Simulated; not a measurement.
**Geometry relaxation, with input and output: GaHCl₂**

The run: geometry relaxation of GaHCl₂. Method and program: RKS PBE0-D4/def2-TZVP.

Figures and captions count atoms from 1; the log counts them from 0 in places.

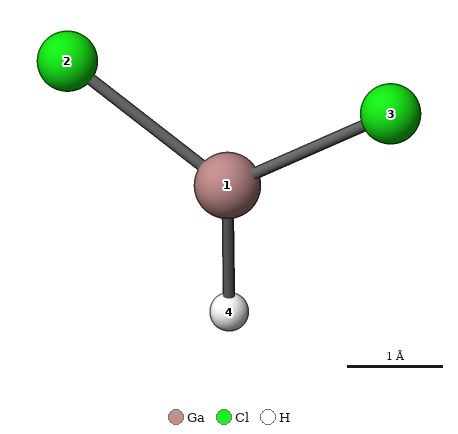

Fig. 1: The input geometry (ball-and-stick view, seen at a tilt; atoms are numbered from 1 in the order of the input). Sticks mark near contacts. Bond lengths as drawn: Cl–Ga 2.13 Å and Ga–H 1.54 Å.

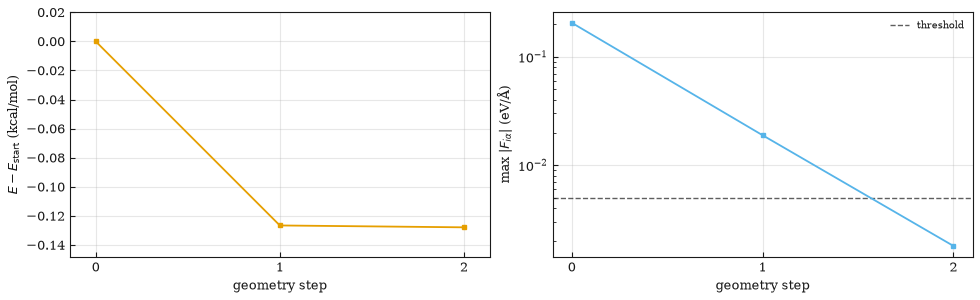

Fig. 2: Progress of the relaxation, step by step (the first geometry is step 0 here and step 1 in the log).

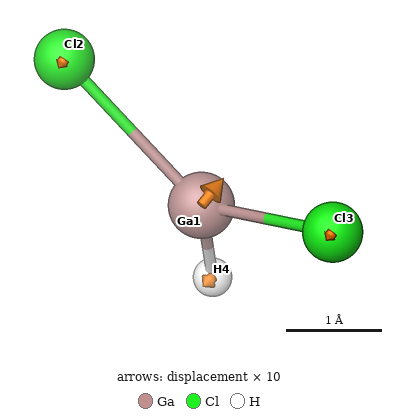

Fig. 3: The starting structure with the displacements as orange arrows, magnified 10 times (ball-and-stick view, seen at a tilt). The two geometries are laid on each other by the best rigid fit. The atom that moves furthest after the best rigid fit is Ga1 (0.039 Å). Largest moves by element: Ga 0.039 Å, H 0.017 Å, Cl 0.012 Å. Among the contacts that change: Ga1–Cl2 2.133 → 2.128 Å. The energy falls by 0.13 kcal/mol in 2 geometry steps. Largest force component: 0.21 eV/Å at the start, 0.0018 eV/Å at the end. (Atoms are counted from 1 in the order of the input.)

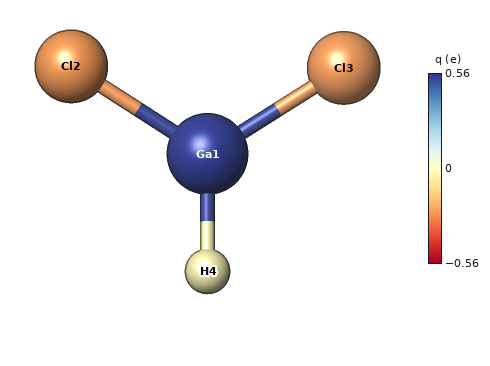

Fig. 4: Mulliken charges, as the colour of each atom (ball-and-stick view, seen on its broad side; atoms are numbered from 1 in the order of the input; Mulliken charges depend strongly on the basis). By element: Ga +0.54, Cl −0.25 and H −0.03 e.

These pictures come from the run below.

### Input
```yaml
crystal:
  periodic: [false, false, false]
  atoms:
    - {symbol: Ga, position_ang: [-0.207013, -1.642256, 0.477247]}
    - {symbol: Cl, position_ang: [0.904583, -2.419405, -1.169042]}
    - {symbol: Cl, position_ang: [0.908036, -1.418000, 2.281812]}
    - {symbol: H, position_ang: [-1.728131, -1.387063, 0.404748]}
basis:
  gaussian: {orbitals: def2-TZVP}
hamiltonian: {xc: pbe0, dispersion: d4}
relax: {f_tol: 0.005, max_steps: 200}
```

Command:
```bash
dft run in.yaml --threads 8 --pin off --events-out ev --progress --plain --max-ram 19148MiB
```

### The program's output
```
Functional definition: PBE0
  name "PBE0"
  cite "Adamo & Barone, J. Chem. Phys. 110, 6158 (1999) doi:10.1063/1.478522"
  cite "Perdew, Burke & Ernzerhof, Phys. Rev. Lett. 77, 3865 (1996) doi:10.1103/PhysRevLett.77.3865"
  parent pbe
  parameter a = 0.25
  parameter kappa = 0.804
  parameter beta = 0.06672455060314922
  exchange = (1 - a)*pbe_x(kappa = kappa, mu = beta*pi^2/3) + a*exact_x
  correlation = pbe_c(beta = beta)
993 factors; their error is unknown
mean field evaluation 1: about -77426.6958 eV, gradient 2.8e1 eV
mean field evaluation 2: about -77425.9164 eV, gradient 4.0e1 eV
mean field evaluation 4: about -77427.9239 eV, gradient 6.8e-1 eV
mean field evaluation 8: about -77428.1888 eV, gradient 1.4e-1 eV
mean field -77428.18882693 eV, -2845.4334566783 hartree, gradient 1.6e-5 eV, S^2 0.000000; 0 other end points of the search recorded, 0 dependent functions left out
the calculation of the forces begins
reference -77428.18885361 eV, -2845.4334576587 hartree; 33, 33 occupied and 95, 95 virtual orbitals, 993 factors
relax step   1: F+E_penalty+E_count = -77428.27586325 eV  Δ(F+E_penalty+E_count) = +0.000e0 eV  max|allowed force component| = 2.058e-1 eV/Å  Δτ_max = 0.0000 Å  (24 SCF iters, accepted)
these checks for a lower state are left out or cut short: starts, cluster_reference, orbital_swaps, neighbouring_geometries, increment
993 factors; their error is unknown
mean field evaluation 16: about -77427.9246 eV, gradient 2.3e0 eV
mean field -77428.19429142 eV, -2845.4336574945 hartree, gradient 4.8e-5 eV, S^2 0.000000; 0 other end points of the search recorded, 0 dependent functions left out
the calculation of the forces begins
reference -77428.19431812 eV, -2845.4336584760 hartree; 33, 33 occupied and 95, 95 virtual orbitals, 993 factors
relax step   2: F+E_penalty+E_count = -77428.28135219 eV  Δ(F+E_penalty+E_count) = -5.489e-3 eV  max|allowed force component| = 1.890e-2 eV/Å  Δτ_max = 0.0369 Å  (25 SCF iters, accepted)
these checks for a lower state are left out or cut short: starts, cluster_reference, orbital_swaps, neighbouring_geometries, increment
993 factors; their error is unknown
mean field -77428.19432620 eV, -2845.4336587726 hartree, gradient 4.2e-5 eV, S^2 0.000000; 0 other end points of the search recorded, 0 dependent functions left out
the calculation of the forces begins
reference -77428.19435290 eV, -2845.4336597539 hartree; 33, 33 occupied and 95, 95 virtual orbitals, 993 factors
relax step   3: F+E_penalty+E_count = -77428.28140837 eV  Δ(F+E_penalty+E_count) = -5.618e-5 eV  max|allowed force component| = 1.801e-3 eV/Å  Δτ_max = 0.0026 Å  (27 SCF iters, accepted)
993 factors; their error is unknown
mean field evaluation 32: about -77427.9300 eV, gradient 1.1e-1 eV
mean field -77428.19432620 eV, -2845.4336587726 hartree, gradient 4.2e-5 eV, S^2 0.000000; 1 other end points of the search recorded, 0 dependent functions left out
the calculation of the forces begins
reference -77428.19435290 eV, -2845.4336597539 hartree; 33, 33 occupied and 95, 95 virtual orbitals, 993 factors
Total energy: -77428.28143507 eV, -2845.4368599647 hartree
Atom 0 at    -0.211036    -1.679932     0.488205 Å, force     0.000125     0.000266    -0.000033 eV/Å
Atom 1 at     0.903696    -2.408202    -1.171780 Å, force    -0.000953     0.000321     0.000679 eV/Å
Atom 2 at     0.907147    -1.407074     2.278117 Å, force    -0.000972    -0.000099    -0.000779 eV/Å
Atom 3 at    -1.722332    -1.371516     0.400223 Å, force     0.001801    -0.000488     0.000133 eV/Å
Dipole moment:    -0.348758     0.071096    -0.020288 e Å
```

### Trajectory as extended XYZ (Å, eV, eV/Å), 3 frames, from step=1 to step=3
```
4
Properties=species:S:1:pos:R:3:forces:R:3 step=1 energy=-77428.27586
Ga   -0.2070   -1.6423    0.4772    0.0705  -0.2058   0.0603
Cl    0.9046   -2.4194   -1.1690   -0.0376   0.0818   0.0441
Cl    0.9080   -1.4180    2.2818   -0.0381   0.0454  -0.0815
H    -1.7281   -1.3871    0.4047    0.0052   0.0786  -0.0228
4
Properties=species:S:1:pos:R:3:forces:R:3 step=2 energy=-77428.28135
Ga   -0.2113   -1.6774    0.4875    0.0136  -0.0146   0.0044
Cl    0.9046   -2.4092   -1.1718   -0.0128   0.0110   0.0153
Cl    0.9080   -1.4079    2.2787   -0.0129   0.0011  -0.0189
H    -1.7238   -1.3723    0.4005    0.0121   0.0026  -0.0008
4
Properties=species:S:1:pos:R:3:forces:R:3 step=3 energy=-77428.28141
Ga   -0.2110   -1.6799    0.4882    0.0001   0.0003   0.0000
Cl    0.9037   -2.4082   -1.1718   -0.0010   0.0003   0.0007
Cl    0.9071   -1.4071    2.2781   -0.0010  -0.0001  -0.0008
H    -1.7223   -1.3715    0.4002    0.0018  -0.0005   0.0001
```

### Key numbers

```csv
quantity,value
outcome,converged
total energy,−77428.2814 eV
mean-field energy,−77428.1944 eV
dispersion energy,−0.0871 eV
SCF solution under orbital rotations,stable
largest force (length of the vector) at the end,0.002 eV/Å
dipole moment,1.71 D
hardware,"8 threads of Intel Xeon, 31 GiB of memory available, shared host"
wall time,2.2 s (CPU time 13 s)
peak memory,0.51 GiB
```
